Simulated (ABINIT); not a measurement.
# LiF (P6_3mc): G0W0 in ABINIT against the screening cutoff in the self-energy, part 2 of 2

Wanted: the cheapest screening cutoff in the self-energy that holds the gap of LiF (P6_3mc).

ABINIT 10.8.3; LDA and many-body steps on it, plane waves. Known limits of the many-body steps: not at the basis limit; coarse k mesh.

So far. Step 2 (Screening, 3×3×2 mesh, 73 bands, screening to 176.9 eV): Local fields lower ε∞ by 5 %. On a Γ-centred mesh this coarse the value itself is usually too large, while a short band sum pulls it down. Step 5 (2.3 Ha): The gap on the mesh goes from 7.63 eV to 12.96 eV, a correction of +5.33 eV.

## Step 6: 3.2 Ha

Level of this step: G0W0 on LDA, plane waves, norm-conserving pseudopotentials (ABINIT).

Contents of run.abi:

```
acell 3*1.0 Angstrom
rprim 
  3.060939817494 -0.000000000024 0.000000000000
  -1.530469908727 2.650851641417 0.000000000000
  0.000000000000 0.000000000000 4.807324570000
ntypat 2
znucl 3 9
natom 4
typat 1 1 2 2
xred 
  0.333333333333 0.666666666667 0.381154260000
  0.666666666667 0.333333333333 0.881154260000
  0.333333333333 0.666666666667 0.993843740000
  0.666666666667 0.333333333333 0.493843740000
pp_dirpath "pseudos"
pseudos "Li.upf, F.upf"
ecut 36
ngkpt 3 3 2
nshiftk 1
shiftk 0 0 0
kptopt 1
chksymbreak 0
istwfk *1
occopt 1
irdwfk 1
optdriver 4
nband 73
gwcalctyp 0
ecutsigx 36
symsigma 1
nkptgw 1
kptgw 
  0.0000000000 0.0000000000 0.0000000000
bdgw 
  8 12
ecuteps 3.2
irdscr 1
ppmodel 1
indata_prefix "in"
outdata_prefix "out"
tmpdata_prefix "tmp"
```

On the command line:

```bash
$ OMP_NUM_THREADS=1 mpirun -n 4 abinit run.abi > log
```

Output:

```text
.Version 10.8.3 of ABINIT. v10.8.2 released Aug 2026.

 Symmetries : space group P6_3 m c (#186); Bravais hP (primitive hexag.)
[... echo of the input left out ...]
== DATASET  1 ==================================================================
-   mpi_nproc: 4, omp_nthreads: 1 (-1 if OMP is not activated)

--- !DatasetInfo
iteration_state: {dtset: 1, }
dimensions: {natom: 4, nkpt: 6, mband: 73, nsppol: 1, nspinor: 1, nspden: 1, mpw: 2730, }
cutoff_energies: {ecut:  36.0, pawecutdg:  -1.0, }
[...]
10  -2.751 -22.530 -30.170   4.180   0.843  -0.186 -25.447  -2.918  -5.669
       11   4.878  -9.847  -4.920  -2.767   0.902  -0.109  -7.900   1.947   6.825
       12   9.090 -12.247  -6.707  -2.647   0.890  -0.124  -9.673   2.573  11.663

== END DATASET(S) ==============================================================
================================================================================

 -outvars: echo values of variables after computation  --------
           etotal      0.0000000000E+00
            nband          73
             nkpt           6
          spgroup         186
 [... the other variables as echoed above ...]

 Calculation completed.
```

Run time: 1.9 s. Hardware: 4 MPI ranks of Arm Neoverse V2, shared host; peak memory 0.1 GiB; 7.2 s of CPU time.

Numbers from this step:

```yaml
g0w0_gap_on_the_points_computed: 12.49 eV
starting_gap_on_the_mesh: 7.629 eV
k_of_the_valence_top: 0, 0, 0
k_of_the_conduction_bottom: 0, 0, 0
least_direct_g0w0_gap_on_the_computed_points: 12.49 eV
```

Against the run before, the gap moves by −0.466 eV.

## Step 7: 4.9 Ha

Edit run.abi of step 6 so:

```diff
@@ -35,3 +35,3 @@
   8 12
-ecuteps 3.2
+ecuteps 4.9
 irdscr 1
```

Output:

```text
.Version 10.8.3 of ABINIT. v10.8.2 released Aug 2026.

 Symmetries : space group P6_3 m c (#186); Bravais hP (primitive hexag.)
[... echo of the input left out ...]
== DATASET  1 ==================================================================
-   mpi_nproc: 4, omp_nthreads: 1 (-1 if OMP is not activated)

--- !DatasetInfo
iteration_state: {dtset: 1, }
dimensions: {natom: 4, nkpt: 6, mband: 73, nsppol: 1, nspinor: 1, nspden: 1, mpw: 2730, }
cutoff_energies: {ecut:  36.0, pawecutdg:  -1.0, }
[...]
10  -2.751 -22.530 -30.170   4.516   0.831  -0.204 -25.125  -2.595  -5.347
       11   4.878  -9.847  -4.920  -2.661   0.900  -0.111  -7.808   2.039   6.917
       12   9.090 -12.247  -6.707  -2.559   0.886  -0.129  -9.606   2.640  11.730

== END DATASET(S) ==============================================================
================================================================================

 -outvars: echo values of variables after computation  --------
           etotal      0.0000000000E+00
            nband          73
             nkpt           6
          spgroup         186
 [... the other variables as echoed above ...]

 Calculation completed.
```

Wall time 2.2 s (4 MPI ranks); peak memory 0.11 GiB.

This step gave:

| Item | Value |
| --- | --- |
| G0W0 gap on the points computed | 12.26 eV |
| starting gap on the mesh | 7.629 eV |
| k of the valence top | 0, 0, 0 |
| k of the conduction bottom | 0, 0, 0 |
| least direct G0W0 gap on the computed points | 12.26 eV |

Against the run before, the gap moves by −0.230 eV.

## Step 8: 6.5 Ha

Edit run.abi of step 7 so:

```diff
@@ -35,3 +35,3 @@
   8 12
-ecuteps 4.9
+ecuteps 6.5
 irdscr 1
```

Output:

```text
.Version 10.8.3 of ABINIT. v10.8.2 released Aug 2026.

 Symmetries : space group P6_3 m c (#186); Bravais hP (primitive hexag.)
[... echo of the input left out ...]
== DATASET  1 ==================================================================
-   mpi_nproc: 4, omp_nthreads: 1 (-1 if OMP is not activated)

--- !DatasetInfo
iteration_state: {dtset: 1, }
dimensions: {natom: 4, nkpt: 6, mband: 73, nsppol: 1, nspinor: 1, nspden: 1, mpw: 2730, }
cutoff_energies: {ecut:  36.0, pawecutdg:  -1.0, }
[...]
10  -2.751 -22.530 -30.170   4.664   0.825  -0.212 -24.985  -2.456  -5.207
       11   4.878  -9.847  -4.920  -2.601   0.899  -0.113  -7.757   2.091   6.969
       12   9.090 -12.247  -6.707  -2.520   0.884  -0.131  -9.577   2.670  11.760

== END DATASET(S) ==============================================================
================================================================================

 -outvars: echo values of variables after computation  --------
           etotal      0.0000000000E+00
            nband          73
             nkpt           6
          spgroup         186
 [... the other variables as echoed above ...]

 Calculation completed.
```

Wall time 2.9 s (4 MPI ranks); peak memory 0.12 GiB.

Numbers from this step:

```
G0W0 gap on the points computed              : 12.18 eV
starting gap on the mesh                     : 7.629 eV
k of the valence top                         : 0, 0, 0
k of the conduction bottom                   : 0, 0, 0
least direct G0W0 gap on the computed points : 12.18 eV
```

Against the run before, the gap moves by −0.088 eV.

## Step 9: The runs together

Times are wall times on 4 MPI ranks of Arm Neoverse V2, shared host, good to a factor of about two. A run's time includes the screening step that it read.

| run | mesh | bands | screening cutoff (eV) | DFT gap (eV) | gap on the mesh (eV) | direct (eV) | ε∞ used | time |
| --- | --- | --- | --- | --- | --- | --- | --- | --- |
| 0.7 Ha | 3×3×2 | 73 | 19 | 7.629 | 15.120 | 15.120 | 1.86 | 6.5 s |
| 1.3 Ha | 3×3×2 | 73 | 35.4 | 7.629 | 13.284 | 13.284 | 1.86 | 6.5 s |
| 2.3 Ha | 3×3×2 | 73 | 62.6 | 7.629 | 12.960 | 12.960 | 1.86 | 6.5 s |
| 3.2 Ha | 3×3×2 | 73 | 87.1 | 7.629 | 12.494 | 12.494 | 1.86 | 6.6 s |
| 4.9 Ha | 3×3×2 | 73 | 133.3 | 7.629 | 12.264 | 12.264 | 1.86 | 6.9 s |
| 6.5 Ha | 3×3×2 | 73 | 176.9 | 7.629 | 12.176 | 12.176 | 1.86 | 7.6 s |

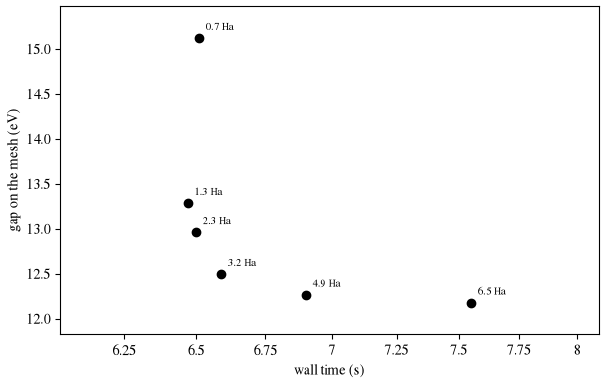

Result against wall time.

## Step 10: What came out

- 0.7 Ha: 15.120 eV
- 1.3 Ha: 13.284 eV
- 2.3 Ha: 12.960 eV
- 3.2 Ha: 12.494 eV
- 4.9 Ha: 12.264 eV
- 6.5 Ha: 12.176 eV
- known limits: not at the basis limit; coarse k mesh

**Reading.** The setting moved: screening cutoff in the self-energy. From 0.7 Ha to 6.5 Ha the gap moves by −2.94 eV. The last step still moves it by −0.088 eV. Bands and screening cutoff are coupled, so a series along one setting does not show full convergence. Bands and cutoff are finite, so the gap is not at the basis limit. The miss can reach some tenths of an eV and take either sign; the mesh is an error of its own. In the G0W0 runs levels were corrected at 1 k point alone, so a gap called «on the mesh» is the least over those, and an edge elsewhere would be missed. The 3×3×2 mesh is coarse for this cell, which bears on the long-range parts of exchange and screening.

[Paths, hosts, dates, memory and timing lines, banners, echoed tables and standing remarks are left out of the program output.]

[Logs are printed without paths, hosts, clocks, repeated set-up lines and the standing remarks that a program may print on its own settings, such as how far it seeks lower states.]

[Runs of the session that timed out or met a known fault of the program may be left out.]

[Hosts, paths, dates, database ids (printed as entryN), source tags and the programs' standing remarks are cut or masked in the printed files.]

[G0W0 gaps are taken among the corrected bands and points alone; a level outside them can change the order at an edge.]

[Where the unnamed code stands beside ABINIT at settings called matched, ABINIT's density can come from a denser mesh and the files from another edition; pairs whose starting gaps differed by over 0.03 eV were left out, so agreement reads better than it is.]
